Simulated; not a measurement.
# Sr₃Te₄O₁₁: crystal structure

Sr₃Te₄O₁₁, triclinic, space group P1̄ (No. 2); a = 7.539 Å, b = 9.309 Å, c = 9.582 Å, α = 97.9°, β = 109.7° and γ = 101.8°. The picture shows the structure after relaxing cell and atoms with r²SCAN.

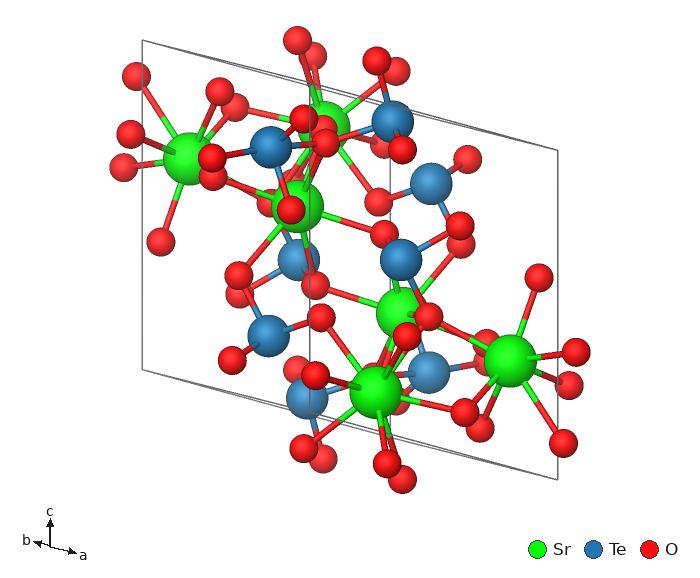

Thin lines mark the conventional cell. Atoms beyond the cell are drawn where they complete the neighbours of those inside.

Of the 6 Sr atoms in the cell, 2 have nine O neighbours, 2.57–2.94 Å away, at the corners of a distorted tricapped trigonal prism. The other 4 have seven O neighbours, 2.44–2.80 Å away. Of the 8 Te atoms in the cell, 6 have three O neighbours, 1.84–1.96 Å away. The other 2 have four O neighbours, two at 1.85–1.86 Å and two at 2.09–2.18 Å. The bonds link all atoms into one three-dimensional net.

With 2 formula units in a cell of 604.0 Å³ the density is 5.22 g/cm³. Whether Sr₃Te₄O₁₁ takes this structure at room conditions isn't tested here.

Run time: 27 min on 4 threads of Arm Neoverse V1, shared host (cell relaxation, r2SCAN, Sr3Te4O11, 36 atoms, k-mesh 4×3×3, cutoff 500 eV).
